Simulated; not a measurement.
**Geometry relaxation of BaTiO₃ (part 1 of 3)**

The run: geometry relaxation of BaTiO₃ (P1, 20 atoms in the cell). Method and program: DFT PBE+U, scalar-relativistic, plane waves, PAW, Ueff = 4 eV on Ti d, no spin polarisation.

The structure derives from a Materials Project entry. It belongs to a series of runs on one base structure; here: the perfect supercell shaken and relaxed. Figures and captions count atoms from 1; the log counts them from 0 in places.

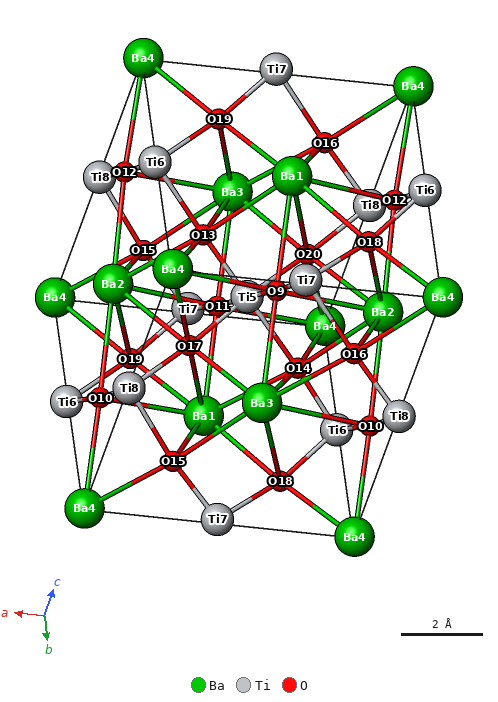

Figure 1. The starting structure (ball-and-stick view of the cell of the calculation, seen at an oblique angle; atoms are numbered from 1 in the order of the input).

**Input file**
```yaml
crystal:
  lattice:
    - [4.0071818557, -5.7471905212, 0.0]
    - [4.0071818557, 5.7471905212, 0.0]
    - [-4.0071818557, 0.0, 5.7739625284]
  atoms:
    - { symbol: Ba, position: [0.4997127324, 0.4926451356, 0.0046869615] }
    - { symbol: Ba, position: [0.0002767611, 0.5028609997, 0.5049673933] }
    - { symbol: Ba, position: [0.5007826418, -0.0053448041, 0.5002960704] }
    - { symbol: Ba, position: [-0.0054622919, -0.0058772803, 0.0006467877] }
    - { symbol: Ti, position: [0.510628378, 0.5158796147, 0.5209267306] }
    - { symbol: Ti, position: [0.0148138401, 0.512625199, 0.0204280209] }
    - { symbol: Ti, position: [0.5096914581, 0.0031541164, 0.0195054094] }
    - { symbol: Ti, position: [-0.0007103576, 0.0076400102, 0.5143526451] }
    - { symbol: O, position: [0.4954171698, 0.7302276871, 0.7355488542] }
    - { symbol: O, position: [0.9902679301, 0.7453827942, 0.2442311724] }
    - { symbol: O, position: [0.5050014358, 0.2560909866, 0.2518977514] }
    - { symbol: O, position: [1.0061983411, 0.2400201556, 0.7394317063] }
    - { symbol: O, position: [0.7413423261, 0.4978307281, 0.7357084386] }
    - { symbol: O, position: [0.2302281938, 0.499808758, 0.2411003886] }
    - { symbol: O, position: [0.7437592709, 1.0004774666, 0.2322008397] }
    - { symbol: O, position: [0.2376219396, 0.9948615872, 0.7370157782] }
    - { symbol: O, position: [0.742321191, 0.7514998498, 0.4969392105] }
    - { symbol: O, position: [0.2383297616, 0.7484173479, 0.9870006177] }
    - { symbol: O, position: [0.7391540287, 0.2382252039, 0.9907138794] }
    - { symbol: O, position: [0.2471485359, 0.2453082485, 0.4902850658] }
basis:
  ecutwfc: 420
  xc_grid: 2
kpoints:
  mp_grid: { grid: [2, 2, 2], shift: [0.5, 0.5, 0.5] }
hamiltonian:
  xc: pbe
  hubbard: { sites: [{ species: Ti, l: d, u_eff: 4.0 }] }
scf:
  occupations: { method: gaussian, width: 0.02 }
output:
  forces: true
  stress: false
  eigenvalues: true
relax:
  adjacent_minimum: "off"
  f_tol: 0.03
  max_steps: 25
```

Hardware: 8 threads of Arm Neoverse V2, 24 GiB of memory available, shared host.

Run as:
```bash
dft run input.yaml --threads 8 --pin off --max-ram 14336MiB --backend cpu --events-out ev --progress --plain --runs-dir out
```

**Output**
```
Ba: projections on atomic orbitals take those of the free atom [Kr 4d10] 5s2 5p6 6s2, of charge +0.00 (hamiltonian.pseudopotentials.projection_atoms); the dataset's partial waves leave at most 9.7e-6 of an orbital's norm unspanned inside its sphere
Ti: projections on atomic orbitals take those of the free atom [Ne] 3s2 3p6 3d2 4s2, of charge +0.00 (hamiltonian.pseudopotentials.projection_atoms); the dataset's partial waves leave at most 4.1e-7 of an orbital's norm unspanned inside its sphere
O: projections on atomic orbitals take those of the free atom [He] 2s2 2p4, of charge +0.00 (hamiltonian.pseudopotentials.projection_atoms); the dataset's partial waves leave at most 1.9e-8 of an orbital's norm unspanned inside its sphere
Engine: dft, aarch64-unknown-linux-gnu
Pseudopotentials: kind: paw
Pseudopotential: Ba, paw, valence charge 10, recommended cutoff 420 eV (normal), Ba.paw
Pseudopotential: Ti, paw, valence charge 12, recommended cutoff 420 eV (normal), Ti.paw
Pseudopotential: O, paw, valence charge 6, recommended cutoff 420 eV (normal), O.paw
Functional definition: PBE
  parameter kappa = 0.804
  parameter beta = 0.06672455060314922
  exchange = pbe_x(kappa = kappa, mu = beta*pi^2/3)
  correlation = pbe_c(beta = beta)
Crystal: 20 atoms, lattice volume = 265.949 Å³
Basis set: ecut = 420 eV, 5225 PW (Γ), exchange–correlation on 96×96×96 points (8 copies of the dense FFT grid, shifted against one another)
Bands: 100, of which v1, the nominal top of the filled ones, is band 80 counted from 1 (79 counted from 0)
Symmetry: 1 space group operations
Space group: P1 (ITA 1), of the structure as read, at distance tolerance 6.4e-5 Å
k-points: 4 of 8 (time reversal used)
Non-local potential: Ba, projectors of the file, l = 0: 3, l = 1: 2, l = 2: 2, l = 3: 2
Non-local potential: Ti, projectors of the file, l = 0: 3, l = 1: 2, l = 2: 3, l = 3: 1
Non-local potential: O, projectors of the file, l = 0: 2, l = 1: 2, l = 2: 1
PAW form: soft (Blöchl's): semilocal exchange-correlation on the pseudo side does not see the compensation charge
PAW one-centre angular grid: Ba, 194 points (default); XC on 64 Gauss nodes
PAW one-centre angular grid: Ti, 590 points (default); XC on 64 Gauss nodes
PAW one-centre angular grid: O, 110 points (default); XC on 64 Gauss nodes
Initial density: superposition of atomic densities (chi_scale 0.1, normalization cell, long waves of neutral atoms under a Hubbard term (reshape's long-wave potential 0.01 eV rms, cloud 2.81 Å wide))
Initial wavefunctions: pseudopotential atomic-orbital guess
Functional: x = pbe(κ = 0.804, μ = 0.2195149727645171), c = pbe(β = 0.06672455060314922)
SCF iter   1: F=—  HF=-40626.862290 eV  |F-HF|=—  |Δ(HF+E_count)|=         —  Δρ=5.90e-2  dr2=1.33e1  ethr=3.10e-3  ⟨swp⟩=6.5  Hψ=1742  notcnv=0  defer=4
preconditioner: auto → Resta (q_TF=auto, 2.507 Å⁻¹)  ε∞=5.3  [insulator: Δε(μ)=3.603 eV  Ē_g=12.004 eV  σ=0.020 eV  W_gap=1.00  n_scr=78 (ndim 8)  ℏωp=24.9 eV  f_vac=0.000  D(μ)=0.00/eV (n_scr^D=0)  ε∞_Penn≈5.3]
SCF iter   2: F=—  HF=-40624.397622 eV  |F-HF|=—  |Δ(HF+E_count)|=    2.46e0  Δρ=3.17e-2  dr2=2.53e0  ethr=3.10e-3  ⟨swp⟩=4.5  Hψ=895  notcnv=0  defer=60
SCF iter   3: F=—  HF=-40624.124043 eV  |F-HF|=—  |Δ(HF+E_count)|=   2.74e-1  Δρ=1.54e-2  dr2=8.28e-1  ethr=1.58e-3  ⟨swp⟩=2.2  Hψ=522  notcnv=0  defer=60
SCF iter   4: F=—  HF=-40624.060933 eV  |F-HF|=—  |Δ(HF+E_count)|=   6.31e-2  Δρ=7.24e-3  dr2=1.31e-1  ethr=5.17e-4  ⟨swp⟩=3.2  Hψ=621  notcnv=0  defer=60
SCF iter   5: F=—  HF=-40624.061970 eV  |F-HF|=—  |Δ(HF+E_count)|=   1.04e-3  Δρ=2.08e-3  dr2=1.15e-2  ethr=8.16e-5  ⟨swp⟩=3.2  Hψ=689  notcnv=0  defer=60
SCF iter   6: F=—  HF=-40624.064576 eV  |F-HF|=—  |Δ(HF+E_count)|=   2.61e-3  Δρ=1.60e-3  dr2=6.79e-3  ethr=7.21e-6  ⟨swp⟩=3.2  Hψ=702  notcnv=0  defer=60
SCF iter   7: F=—  HF=-40624.064043 eV  |F-HF|=—  |Δ(HF+E_count)|=   5.33e-4  Δρ=2.91e-4  dr2=1.93e-4  ethr=4.25e-6  ⟨swp⟩=2.0  Hψ=621  notcnv=0  defer=60
SCF iter   8: F=—  HF=-40624.064167 eV  |F-HF|=—  |Δ(HF+E_count)|=   1.24e-4  Δρ=2.08e-4  dr2=1.10e-4  ethr=1.20e-7  ⟨swp⟩=2.0  Hψ=660  notcnv=0  defer=60
SCF iter   9: F=-40624.064150 eV  HF=-40624.064163 eV  |F-HF|=1.30e-5  |Δ(HF+E_count)|=   3.29e-6  Δρ=7.90e-5  dr2=1.86e-5  ethr=1.41e-8  ⟨swp⟩=13.2  Hψ=2288  notcnv=0
SCF 1 converged in 9 iterations: F = -40624.064150 eV  dr2 = 1.86e-5
  greatest PAW one-centre occupation: 0.999 electrons in one spin orbital (limit 2), on the Ti atom at site 4 (counted from 0), in its partial waves of l = 0
relax step   1: F+E_penalty+E_count = -40624.06415048 eV  Δ(F+E_penalty+E_count) = +0.000e0 eV  max|allowed force component| = 1.580e0 eV/Å  Δτ_max = 0.0000 Å  (9 SCF iters, dr2 threshold 2.25e-5 eV, accepted)
Initial density: handed on by an earlier stage of this run
Initial wavefunctions: those handed on with the density
iter 1 solved again at ethr=4.09e-4 eV; its pass at ethr=3.10e-3 eV (dr2=6.54e-1 eV) is discarded
SCF iter   1: F=—  HF=-40624.454878 eV  |F-HF|=—  |Δ(HF+E_count)|=         —  Δρ=1.13e-2  dr2=6.72e-1  ethr=4.09e-4  ⟨swp⟩=1.0  Hψ=1380  notcnv=0  defer=40
preconditioner: auto → Resta (q_TF=auto, 2.507 Å⁻¹)  ε∞=5.7  [insulator: Δε(μ)=2.515 eV  Ē_g=11.926 eV  σ=0.020 eV  W_gap=1.00  n_scr=78 (ndim 8)  ℏωp=25.8 eV  f_vac=0.000  D(μ)=0.00/eV (n_scr^D=0)  ε∞_Penn≈5.7]
SCF iter   2: F=—  HF=-40624.335376 eV  |F-HF|=—  |Δ(HF+E_count)|=   1.20e-1  Δρ=5.85e-3  dr2=1.29e-1  ethr=4.09e-4  ⟨swp⟩=2.0  Hψ=552  notcnv=0  defer=40
SCF iter   3: F=—  HF=-40624.306461 eV  |F-HF|=—  |Δ(HF+E_count)|=   2.89e-2  Δρ=2.71e-3  dr2=4.81e-2  ethr=8.06e-5  ⟨swp⟩=2.0  Hψ=644  notcnv=0  defer=53
SCF iter   4: F=—  HF=-40624.294761 eV  |F-HF|=—  |Δ(HF+E_count)|=   1.17e-2  Δρ=9.04e-4  dr2=2.14e-3  ethr=3.01e-5  ⟨swp⟩=2.0  Hψ=566  notcnv=0  defer=53
SCF iter   5: F=—  HF=-40624.294737 eV  |F-HF|=—  |Δ(HF+E_count)|=   2.39e-5  Δρ=5.86e-4  dr2=8.90e-4  ethr=1.34e-6  ⟨swp⟩=2.0  Hψ=672  notcnv=0  defer=53
SCF iter   6: F=—  HF=-40624.294722 eV  |F-HF|=—  |Δ(HF+E_count)|=   1.47e-5  Δρ=1.40e-4  dr2=5.52e-5  ethr=6.25e-8  ⟨swp⟩=11.0  Hψ=2188  notcnv=0
SCF iter   7: F=-40624.294754 eV  HF=-40624.294749 eV  |F-HF|=5.46e-6  |Δ(HF+E_count)|=   2.63e-5  Δρ=6.26e-5  dr2=8.93e-6  ethr=3.45e-8  ⟨swp⟩=6.2  Hψ=1441  notcnv=0
SCF 2 converged in 7 iterations: F = -40624.294754 eV  dr2 = 8.93e-6
  greatest PAW one-centre occupation: 0.999 electrons in one spin orbital (limit 2), on the Ti atom at site 7 (counted from 0), in its partial waves of l = 0
relax step   2: F+E_penalty+E_count = -40624.29475404 eV  Δ(F+E_penalty+E_count) = -2.306e-1 eV  max|allowed force component| = 1.016e0 eV/Å  Δτ_max = 0.1960 Å  (7 SCF iters, dr2 threshold 1.00e-4 eV, accepted)
SCF iter   1: F=—  HF=-40624.665890 eV  |F-HF|=—  |Δ(HF+E_count)|=         —  Δρ=9.71e-3  dr2=6.38e-1  ethr=2.81e-3  ⟨swp⟩=5.0  Hψ=918  notcnv=0  defer=7
preconditioner: auto → Resta (q_TF=auto, 2.507 Å⁻¹)  ε∞=5.7  [insulator: Δε(μ)=2.648 eV  Ē_g=11.920 eV  σ=0.020 eV  W_gap=1.00  n_scr=78 (ndim 8)  ℏωp=25.8 eV  f_vac=0.000  D(μ)=0.00/eV (n_scr^D=0)  ε∞_Penn≈5.7]
SCF iter   2: F=—  HF=-40624.550418 eV  |F-HF|=—  |Δ(HF+E_count)|=   1.15e-1  Δρ=5.56e-3  dr2=1.33e-1  ethr=3.99e-4  ⟨swp⟩=2.0  Hψ=523  notcnv=0  defer=53
SCF iter   3: F=—  HF=-40624.518865 eV  |F-HF|=—  |Δ(HF+E_count)|=   3.16e-2  Δρ=2.61e-3  dr2=5.07e-2  ethr=8.29e-5  ⟨swp⟩=2.0  Hψ=578  notcnv=0  defer=53
SCF iter   4: F=—  HF=-40624.506477 eV  |F-HF|=—  |Δ(HF+E_count)|=   1.24e-2  Δρ=8.61e-4  dr2=1.82e-3  ethr=3.17e-5  ⟨swp⟩=2.0  Hψ=611  notcnv=0  defer=53
SCF iter   5: F=—  HF=-40624.506670 eV  |F-HF|=—  |Δ(HF+E_count)|=   1.93e-4  Δρ=6.36e-4  dr2=1.08e-3  ethr=1.14e-6  ⟨swp⟩=2.0  Hψ=690  notcnv=0  defer=53
SCF iter   6: F=—  HF=-40624.506602 eV  |F-HF|=—  |Δ(HF+E_count)|=   6.76e-5  Δρ=1.53e-4  dr2=5.42e-5  ethr=4.03e-8  ⟨swp⟩=11.0  Hψ=2042  notcnv=0
SCF iter   7: F=-40624.506637 eV  HF=-40624.506632 eV  |F-HF|=4.77e-6  |Δ(HF+E_count)|=   2.95e-5  Δρ=5.78e-5  dr2=6.69e-6  ethr=3.39e-8  ⟨swp⟩=6.0  Hψ=1533  notcnv=0
SCF 3 converged in 7 iterations: F = -40624.506637 eV  dr2 = 6.69e-6
  greatest PAW one-centre occupation: 0.999 electrons in one spin orbital (limit 2), on the Ti atom at site 5 (counted from 0), in its partial waves of l = 0
relax step   3: F+E_penalty+E_count = -40624.50663662 eV  Δ(F+E_penalty+E_count) = -2.119e-1 eV  max|allowed force component| = 6.923e-2 eV/Å  Δτ_max = 0.1343 Å  (7 SCF iters, dr2 threshold 6.45e-5 eV, accepted)
SCF iter   1: F=—  HF=-40624.510675 eV  |F-HF|=—  |Δ(HF+E_count)|=         —  Δρ=1.92e-3  dr2=7.04e-3  ethr=1.45e-4  ⟨swp⟩=2.5  Hψ=731  notcnv=0  defer=53
preconditioner: auto → Resta (q_TF=auto, 2.507 Å⁻¹)  ε∞=5.7  [insulator: Δε(μ)=2.693 eV  Ē_g=11.919 eV  σ=0.020 eV  W_gap=1.00  n_scr=78 (ndim 8)  ℏωp=25.8 eV  f_vac=0.000  D(μ)=0.00/eV (n_scr^D=0)  ε∞_Penn≈5.7]
SCF iter   2: F=—  HF=-40624.509385 eV  |F-HF|=—  |Δ(HF+E_count)|=   1.29e-3  Δρ=1.03e-3  dr2=2.08e-3  ethr=4.40e-6  ⟨swp⟩=1.0  Hψ=460  notcnv=0  defer=53
SCF iter   3: F=—  HF=-40624.509093 eV  |F-HF|=—  |Δ(HF+E_count)|=   2.92e-4  Δρ=5.92e-4  dr2=9.35e-4  ethr=1.30e-6  ⟨swp⟩=2.0  Hψ=623  notcnv=0  defer=53
SCF iter   4: F=—  HF=-40624.508939 eV  |F-HF|=—  |Δ(HF+E_count)|=   1.54e-4  Δρ=1.13e-4  dr2=2.28e-5  ethr=5.84e-7  ⟨swp⟩=2.0  Hψ=571  notcnv=0  defer=53
SCF iter   5: F=—  HF=-40624.508703 eV  |F-HF|=—  |Δ(HF+E_count)|=   2.37e-4  Δρ=5.58e-5  dr2=7.81e-6  ethr=1.42e-8  ⟨swp⟩=2.0  Hψ=647  notcnv=0  defer=53
SCF iter   6: F=—  HF=-40624.508702 eV  |F-HF|=—  |Δ(HF+E_count)|=   3.91e-7  Δρ=2.15e-5  dr2=1.25e-6  ethr=4.88e-9  ⟨swp⟩=2.0  Hψ=596  notcnv=0  defer=53
SCF iter   7: F=-40624.508702 eV  HF=-40624.508702 eV  |F-HF|=2.60e-8  |Δ(HF+E_count)|=   9.99e-8  Δρ=6.45e-6  dr2=9.64e-8  ethr=6.25e-11  ⟨swp⟩=10.5  Hψ=1983  notcnv=0
SCF 4 converged in 7 iterations: F = -40624.508702 eV  dr2 = 9.64e-8
relax step   4: F+E_penalty+E_count = -40624.50870226 eV  Δ(F+E_penalty+E_count) = -2.066e-3 eV  max|allowed force component| = 6.803e-3 eV/Å  Δτ_max = 0.0208 Å  (7 SCF iters, accepted)
```

The PBE+U relaxation behind this (20 atoms in its input) took 16 s on 8 threads of Arm Neoverse V2. The machine was shared, and the program was a development build.
